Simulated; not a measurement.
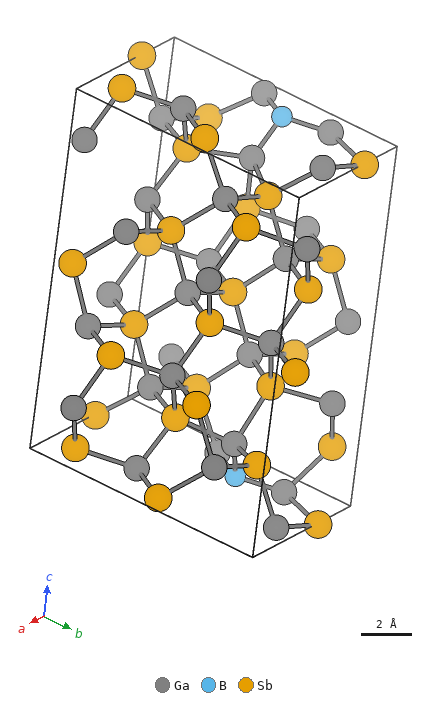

*The structure as given in the input (ball-and-stick view of the cell of the calculation, seen slightly off an axis). An atom can appear more than once, as a periodic image.*

Near neighbours in the periodic cell (some may lie outside the picture): Ga has 1 B at 2.09 to 2.13 Å and 3 Sb at 2.73 to 2.78 Å; Ga has 4 Sb at 2.64 to 2.71 Å; B has 4 Ga at 2.09 to 2.13 Å; Sb has 4 Ga at 2.64 to 2.78 Å.

# Single-point calculation of Ga24Sb23B (charge −1) (part 1 of 2)

Ga24Sb23B (defect cell, 48 atoms in the cell, total charge −1), computed with DFT PBE, scalar-relativistic, plane waves, PAW, spin-polarised.

The structure derives from a Materials Project entry.

**Input file**
```yaml
crystal:
  lattice:
    - [6.480779, -3.741679, 7.132965]
    - [-6.480779, 3.741679, 7.132965]
    - [-6.480779, -11.225038, -7.132964]
  atoms:
    - { symbol: Ga, position: [0.1201880199, 0.4558651275, 7.3229e-05], spin: 0.2 }
    - { symbol: Ga, position: [0.583722589, 0.9225844867, 1.56559e-05] }
    - { symbol: Ga, position: [0.7475503376, 0.5913345199, 0.8366384913] }
    - { symbol: Ga, position: [0.253612498, 0.0881253835, 0.8380699527] }
    - { symbol: Ga, position: [0.4181039206, 0.7530744763, 0.6723473917] }
    - { symbol: Ga, position: [0.9185889066, 0.2565390013, 0.668405955] }
    - { symbol: Ga, position: [0.0819291989, 0.920181237, 0.5001894067] }
    - { symbol: Ga, position: [0.5818257426, 0.4200488018, 0.499951126] }
    - { symbol: Ga, position: [0.7457719357, 0.0807625653, 0.3277959656] }
    - { symbol: Ga, position: [0.2501975689, 0.58814289, 0.3316378757] }
    - { symbol: Ga, position: [0.4156276378, 0.2501819259, 0.1620452919] }
    - { symbol: Ga, position: [0.9110353719, 0.7547495502, 0.1635069226] }
    - { symbol: Ga, position: [0.1883440585, 0.7843534126, 0.0001241635], spin: 0.2 }
    - { symbol: Ga, position: [0.6747090244, 0.3363690621, 9.54025e-05] }
    - { symbol: Ga, position: [0.8463183327, 0.0026730706, 0.8361920441] }
    - { symbol: Ga, position: [0.3239400418, 0.5186036935, 0.868107576], spin: 0.2 }
    - { symbol: Ga, position: [0.5031377965, 0.1688894372, 0.6716610195] }
    - { symbol: Ga, position: [0.0022926711, 0.6648887268, 0.6690902461] }
    - { symbol: Ga, position: [0.1681073637, 0.3344700672, 0.5023340456] }
    - { symbol: Ga, position: [0.6657363705, 0.832158789, 0.497796058] }
    - { symbol: Ga, position: [0.8316335835, 0.4973101552, 0.3285700679] }
    - { symbol: Ga, position: [0.3332982003, -0.0041080174, 0.3310974919] }
    - { symbol: Ga, position: [0.4560392666, 0.6505850878, 0.1319903273], spin: 0.2 }
    - { symbol: Ga, position: [0.0100682339, 0.1665340438, 0.163934503] }
    - { symbol: B, position: [0.2683409627, 0.6009309112, 9.4872e-05], spin: 0.2 }
    - { symbol: Sb, position: [0.7717536856, 0.1040237399, 2.32653e-05] }
    - { symbol: Sb, position: [0.9455657382, 0.7709286946, 0.8409764402] }
    - { symbol: Sb, position: [0.4346616409, 0.2805643347, 0.8384119948] }
    - { symbol: Sb, position: [0.6065696256, 0.9368517577, 0.6701320431] }
    - { symbol: Sb, position: [0.1123609846, 0.4407277777, 0.6754959288] }
    - { symbol: Sb, position: [0.2716394429, 0.1036900959, 0.5005751449] }
    - { symbol: Sb, position: [0.7711640784, 0.6032051383, 0.4996109062] }
    - { symbol: Sb, position: [0.9364870588, 0.2667432939, 0.330063123] }
    - { symbol: Sb, position: [0.4368909432, 0.7652530799, 0.3245929505] }
    - { symbol: Sb, position: [0.596423208, 0.4423299581, 0.1618121353] }
    - { symbol: Sb, position: [0.1047166919, 0.9300881339, 0.1592145272] }
    - { symbol: Sb, position: [0.3457085351, 0.0063184448, 8.90519e-05] }
    - { symbol: Sb, position: [0.866358685, 0.5174564176, 8.25208e-05] }
    - { symbol: Sb, position: [0.0263470185, 0.197968979, 0.8401676993] }
    - { symbol: Sb, position: [0.5108344473, 0.6792822543, 0.8381793717] }
    - { symbol: Sb, position: [0.6866943778, 0.3556177742, 0.6688781541] }
    - { symbol: Sb, position: [0.1856855897, 0.854322198, 0.6685251304] }
    - { symbol: Sb, position: [0.3512588163, 0.5220384254, 0.5002871901] }
    - { symbol: Sb, position: [0.8509843967, 0.0217289761, 0.4998363369] }
    - { symbol: Sb, position: [0.0178849206, 0.6868254482, 0.3312711437] }
    - { symbol: Sb, position: [0.5171967751, 0.185892579, 0.3315904261] }
    - { symbol: Sb, position: [0.6727782615, 0.8411851961, 0.1619119064] }
    - { symbol: Sb, position: [0.1861877386, 0.3577835325, 0.1599131003] }
magnetization:
  spin_polarized: true
total_charge: -1
basis:
  ecutwfc: 420
  fft_grid_basis: typed
kpoints:
  mp_grid: { grid: [1, 1, 1] }
hamiltonian:
  xc: pbe
  pseudopotentials: { kind: paw }
scf:
  occupations: { method: gaussian, width: 0.05 }
output:
  forces: true
  stress: false
  eigenvalues: true
  bader: true
  write_density: true
  volumetric_format: npy
  populations: true
```

Machine: 8 threads of Arm Neoverse V2, 24 GiB of memory available, shared host.

Launch command:
```bash
dft run input.yaml --threads 8 --pin off --max-ram 16384MiB --backend cpu --events-out ev --progress --plain --runs-dir out
```

**The program's output**
```
Engine: dft, aarch64-unknown-linux-gnu
Pseudopotentials: kind: paw
Pseudopotential: Ga, paw, valence charge 13, recommended cutoff 420 eV (normal), Ga.paw
Pseudopotential: B, paw, valence charge 3, recommended cutoff 420 eV (normal), B.paw
Pseudopotential: Sb, paw, valence charge 15, recommended cutoff 420 eV (normal), Sb.paw
Functional definition: PBE
  parameter kappa = 0.804
  parameter beta = 0.06672455060314922
  exchange = pbe_x(kappa = kappa, mu = beta*pi^2/3)
  correlation = pbe_c(beta = beta)
Crystal: 48 atoms, lattice volume = 1383.738 Å³
Basis set: ecut = 420 eV, 27057 PW (Γ), exchange–correlation on 144×144×200 points (8 copies of the dense FFT grid, shifted against one another)
Bands: 398, of which v1, the nominal top of the filled ones, is band 331 counted from 1 (330 counted from 0)
Symmetry: 1 space group operations
Space group: P1 (ITA 1), of the structure as read, at distance tolerance 1.1e-4 Å
Magnetic group: BNS 1.1 (UNI 1), of the structure as read, at distance tolerance 1.1e-4 Å
k-points: 1
Non-local potential: Ga, projectors of the file, l = 0: 2, l = 1: 2, l = 2: 3, l = 3: 1
Non-local potential: B, projectors of the file, l = 0: 2, l = 1: 2, l = 2: 1
Non-local potential: Sb, projectors of the file, l = 0: 2, l = 1: 2, l = 2: 2, l = 3: 2
PAW form: soft (Blöchl's): semilocal exchange-correlation on the pseudo side does not see the compensation charge
PAW one-centre angular grid: Ga, 590 points (default); XC on 64 Gauss nodes
PAW one-centre angular grid: B, 110 points (default); XC on 64 Gauss nodes
PAW one-centre angular grid: Sb, 590 points (default); XC on 64 Gauss nodes
Initial density: superposition of atomic densities (chi_scale 0.1, normalization cell)
Starting moments: Σ|m| = 1 μB on 5 of 48 sites
Initial wavefunctions: pseudopotential atomic-orbital guess
Functional: x = pbe(κ = 0.804, μ = 0.2195149727645171), c = pbe(β = 0.06672455060314922)
iter 1 solved again at ethr=2.96e-3 eV; its pass at ethr=3.10e-3 eV (dr2=1.95e1 eV) is discarded
SCF iter   1: F=—  HF=-240092.477434 eV  |F-HF|=—  |Δ(HF+E_count)|=         —  Δρ=1.55e-2 (↑1.55e-2 ↓1.55e-2)  dr2=1.95e1  dr2_m=3.25e-1  M=0.178 μB ∫|m|=0.220 μB  β_m=0.30  ethr=2.96e-3  ⟨swp⟩=1.0  Hψ=4064  notcnv=0
preconditioner: auto → Resta (q_TF=auto, 2.412 Å⁻¹)  ε∞=3.5  [insulator: Δε(μ)=0.137 eV  Ē_g=13.146 eV  σ=0.050 eV  W_gap=0.51  n_scr=316 (ndim 8)  ℏωp=20.7 eV  f_vac=0.020  D(μ)=28.85/eV (n_scr^D=172)  ε∞_Penn≈3.5]
spin=Collinear: Resta preconditioning applied to the charge; magnetization (m = ρ↑ − ρ↓) channel mixes plain (no charge-response kernel on spin).
SCF iter   2: F=—  HF=-240089.751159 eV  |F-HF|=—  |Δ(HF+E_count)|=    2.73e0  Δρ=1.03e-2 (↑1.03e-2 ↓1.03e-2)  dr2=5.55e0  dr2_m=1.61e-1  M=0.167 μB ∫|m|=0.199 μB  β_m=0.30  ethr=2.96e-3  ⟨swp⟩=6.0  Hψ=1199  notcnv=0
preconditioner: auto → Kerker (q_TF=auto, 2.412 Å⁻¹)  [metal: Δε(μ)=0.011 eV  Ē_g=13.354 eV  σ=0.050 eV  W_gap=0.12  n_scr=316 (ndim 8)  ℏωp=20.7 eV  f_vac=0.026  D(μ)=28.26/eV (n_scr^D=166)]
spin=Collinear: Kerker preconditioning applied to the charge; magnetization (m = ρ↑ − ρ↓) channel mixes plain (no charge-response kernel on spin).
SCF iter   3: F=—  HF=-240089.348722 eV  |F-HF|=—  |Δ(HF+E_count)|=   4.02e-1  Δρ=6.20e-3 (↑6.20e-3 ↓6.14e-3)  dr2=2.54e0  dr2_m=8.05e-2  M=0.150 μB ∫|m|=0.187 μB  β_m=0.30  ethr=8.39e-4  ⟨swp⟩=2.0  Hψ=1076  notcnv=0  defer=120
SCF iter   4: F=—  HF=-240089.217373 eV  |F-HF|=—  |Δ(HF+E_count)|=   1.31e-1  Δρ=2.35e-3 (↑2.35e-3 ↓2.28e-3)  dr2=3.21e-1  dr2_m=4.04e-2  M=0.144 μB ∫|m|=0.167 μB  β_m=0.30  ethr=3.85e-4  ⟨swp⟩=2.0  Hψ=836  notcnv=0  defer=120
SCF iter   5: F=—  HF=-240089.199487 eV  |F-HF|=—  |Δ(HF+E_count)|=   1.79e-2  Δρ=1.72e-3 (↑1.66e-3 ↓1.72e-3)  dr2=2.14e-1  dr2_m=2.02e-2  M=0.131 μB ∫|m|=0.151 μB  β_m=0.30  ethr=4.85e-5  ⟨swp⟩=2.0  Hψ=1160  notcnv=0  defer=120
SCF iter   6: F=—  HF=-240089.228853 eV  |F-HF|=—  |Δ(HF+E_count)|=   2.94e-2  Δρ=1.20e-3 (↑9.59e-4 ↓1.20e-3)  dr2=3.44e-2  dr2_m=1.02e-2  M=0.124 μB ∫|m|=0.141 μB  β_m=0.30  ethr=3.23e-5  ⟨swp⟩=2.0  Hψ=1122  notcnv=0  defer=120
SCF iter   7: F=—  HF=-240089.220552 eV  |F-HF|=—  |Δ(HF+E_count)|=   8.30e-3  Δρ=7.57e-4 (↑7.57e-4 ↓6.98e-4)  dr2=8.54e-3  dr2_m=5.11e-3  M=0.117 μB ∫|m|=0.132 μB  β_m=0.30  ethr=5.21e-6  ⟨swp⟩=2.0  Hψ=1108  notcnv=0  defer=120
SCF iter   8: F=—  HF=-240089.225514 eV  |F-HF|=—  |Δ(HF+E_count)|=   4.96e-3  Δρ=5.35e-4 (↑5.35e-4 ↓4.95e-4)  dr2=4.53e-3  dr2_m=2.58e-3  M=0.108 μB ∫|m|=0.121 μB  β_m=0.30  ethr=1.29e-6  ⟨swp⟩=2.0  Hψ=820  notcnv=0  defer=120
Mixer restart at iter 8: flushing history
spin-set hold released at iteration 8 (site moments contracting): the magnetisation degrees of freedom join the quasi-Newton model from the next iteration; the mixer history was flushed
SCF iter   9: F=—  HF=-240089.226412 eV  |F-HF|=—  |Δ(HF+E_count)|=   8.98e-4  Δρ=3.92e-4 (↑3.92e-4 ↓3.60e-4)  dr2=3.16e-3  dr2_m=1.31e-3  M=0.099 μB ∫|m|=0.112 μB  β_m=0.65  ethr=6.86e-7  ⟨swp⟩=1.0  Hψ=676  notcnv=0  defer=120
SCF iter  10: F=—  HF=-240089.228708 eV  |F-HF|=—  |Δ(HF+E_count)|=   2.30e-3  Δρ=6.03e-5 (↑5.77e-5 ↓6.03e-5)  dr2=6.81e-4  dr2_m=7.57e-6  M=0.067 μB ∫|m|=0.075 μB  β_m=0.82  ethr=4.78e-7  ⟨swp⟩=2.0  Hψ=910  notcnv=0  defer=120
SCF iter  11: F=—  HF=-240089.229194 eV  |F-HF|=—  |Δ(HF+E_count)|=   4.86e-4  Δρ=3.67e-5 (↑3.28e-5 ↓3.67e-5)  dr2=3.15e-4  dr2_m=2.05e-6  M=0.049 μB ∫|m|=0.055 μB  β_m=0.83  ethr=1.03e-7  ⟨swp⟩=2.0  Hψ=1108  notcnv=0  defer=120
SCF iter  12: F=—  HF=-240089.229340 eV  |F-HF|=—  |Δ(HF+E_count)|=   1.46e-4  Δρ=2.69e-5 (↑2.55e-5 ↓2.69e-5)  dr2=1.45e-4  dr2_m=7.74e-7  M=0.033 μB ∫|m|=0.038 μB  β_m=0.73  ethr=4.77e-8  ⟨swp⟩=2.0  Hψ=1108  notcnv=0  defer=120
SCF iter  13: F=—  HF=-240089.229328 eV  |F-HF|=—  |Δ(HF+E_count)|=   1.16e-5  Δρ=1.00e-5 (↑9.99e-6 ↓1.00e-5)  dr2=4.00e-5  dr2_m=5.12e-7  M=0.020 μB ∫|m|=0.023 μB  β_m=0.86  ethr=2.19e-8  ⟨swp⟩=2.0  Hψ=1108  notcnv=0  defer=120
SCF iter  14: F=—  HF=-240089.229697 eV  |F-HF|=—  |Δ(HF+E_count)|=   3.68e-4  Δρ=5.03e-6 (↑5.03e-6 ↓4.35e-6)  dr2=6.53e-6  dr2_m=8.82e-8  M=0.011 μB ∫|m|=0.013 μB  β_m=0.93  ethr=6.05e-9  ⟨swp⟩=2.0  Hψ=942  notcnv=0  defer=120
SCF iter  15: F=—  HF=-240089.229698 eV  |F-HF|=—  |Δ(HF+E_count)|=   1.30e-6  Δρ=3.37e-6 (↑3.37e-6 ↓3.23e-6)  dr2=1.21e-6  dr2_m=3.37e-8  M=0.007 μB ∫|m|=0.008 μB  β_m=0.87  ethr=9.88e-10  ⟨swp⟩=2.0  Hψ=1108  notcnv=0  defer=120
SCF iter  16: F=—  HF=-240089.229698 eV  |F-HF|=—  |Δ(HF+E_count)|=   3.06e-7  Δρ=2.36e-6 (↑2.36e-6 ↓2.22e-6)  dr2=5.81e-7  dr2_m=2.19e-8  M=0.005 μB ∫|m|=0.006 μB  β_m=0.78  ethr=1.83e-10  ⟨swp⟩=2.0  Hψ=1108  notcnv=0  defer=120
SCF iter  17: F=—  HF=-240089.229698 eV  |F-HF|=—  |Δ(HF+E_count)|=   9.47e-8  Δρ=1.28e-6 (↑1.28e-6 ↓1.13e-6)  dr2=1.65e-7  dr2_m=1.13e-8  M=0.004 μB ∫|m|=0.004 μB  β_m=0.86  ethr=8.79e-11  ⟨swp⟩=2.0  Hψ=1108  notcnv=0  defer=120
SCF iter  18: F=—  HF=-240089.229698 eV  |F-HF|=—  |Δ(HF+E_count)|=   1.14e-7  Δρ=6.47e-7 (↑6.47e-7 ↓5.31e-7)  dr2=1.91e-8  dr2_m=3.13e-9  M=0.002 μB ∫|m|=0.002 μB  β_m=0.93  ethr=1.51e-11  ⟨swp⟩=11.5  Hψ=3953  notcnv=0
SCF iter  19: F=—  HF=-240089.229699 eV  |F-HF|=—  |Δ(HF+E_count)|=   2.21e-8  Δρ=3.40e-7 (↑3.40e-7 ↓3.16e-7)  dr2=4.34e-9  dr2_m=1.10e-9  M=0.001 μB ∫|m|=0.001 μB  β_m=0.96  ethr=2.89e-12  ⟨swp⟩=3.0  Hψ=1658  notcnv=0
SCF iter  20: F=-240089.229699 eV  HF=-240089.229699 eV  |F-HF|=3.20e-10  |Δ(HF+E_count)|=   7.57e-9  Δρ=1.99e-7 (↑1.80e-7 ↓1.99e-7)  dr2=8.94e-10  dr2_m=3.10e-10  M=0.001 μB ∫|m|=0.001 μB  ethr=1.00e-12  ⟨swp⟩=3.0  Hψ=1658  notcnv=0
SCF 1 converged in 20 iterations: F = -240089.229699 eV  dr2 = 8.94e-10
  greatest PAW one-centre occupation: 0.995 electrons in one spin orbital (limit 2), on the Sb atom at site 37 (counted from 0), in its partial waves of l = 2
```

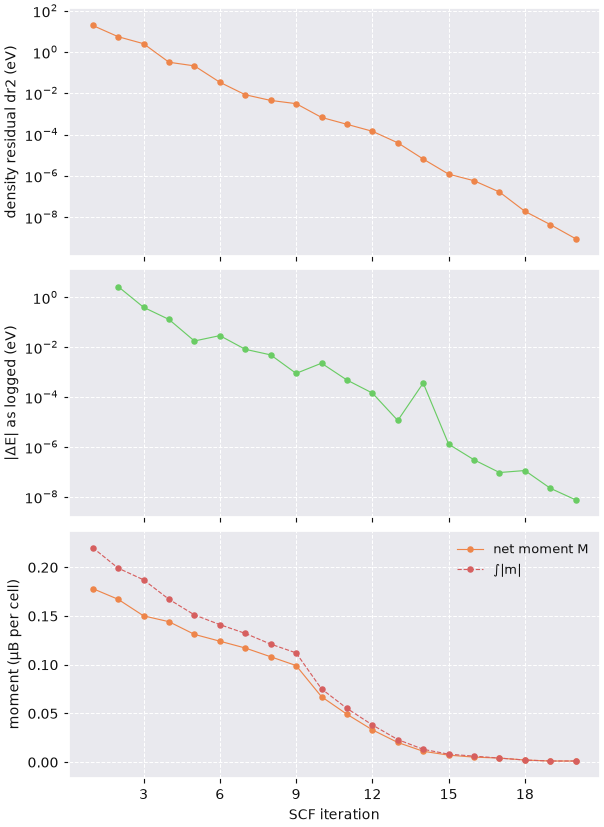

*Convergence of the self-consistent field: density residual dr2, size of the energy change and magnetic moment against the SCF iteration.*

The residual falls at every step. The net moment goes from 0.2 to 0.0 μB per cell, and ∫|m| falls to zero.

```
WARN: the starting moments were not kept: the SCF closed with an absolute magnetisation of 7.6e-4 μB, where they sum to 1 μB in size (5 sites). That is at most 0.1 of that sum. Measured as dr2_m measures the in/out step, that magnetisation stands 4.8e-9 eV from none, at or under the dr2_threshold of 1.0e-7 eV: it is no larger than a step whose dr2_m would equal this threshold. The system may hold no moment; this SCF shows only that its start led to no more than that. To try another start: raise the starting moments (crystal.atoms[].spin, magnetization.per_species, magnetization.initial_magnetization, or on a non-collinear deck that types none of these the spinor_matrix: blocks that start its atoms; where the total moment is fixed, keep their sum and leave initial_magnetization as it is; typed ones take the place of any that the run laid by itself, positive ones on a crystal's lanthanoids without a Hubbard term where scf.initial_density.shell_occupations: [] is typed) or, if the notice of its spin-set hold's release reads "site moments contracting" or "site moments show no strong build", lengthen the hold (scf.mixing.spin_hold: { on: { confirm: 4 } }). Each may lead to a state that holds a moment. A second SCF, from the converged charge density, with the starting moments and any scf.initial_density.shell_occupations laid on it anew, would have followed, and was not run: the deck does not ask for one (magnetization.retry_lost_moments is false, the default). To let it run, set magnetization.retry_lost_moments: true and run the deck again, where that key's refused combinations let it; where memory then withholds it, that run's warning says so.
SCF converged after 20 iterations
Magnetization: 0.0007 μB (330.5003 up, 330.4997 down)
Absolute magnetization: 0.0008 μB (∫|ρ↑−ρ↓|, with the PAW one-centre terms)
Spin contamination: 0.0000 ħ² per cell (⟨S²⟩ above its minimum at these occupations)
```

The run behind this (48 atoms in its input) needed 85 s of wall time on 8 threads of Arm Neoverse V2. The machine was shared, so the time is rough. The program was a development build.
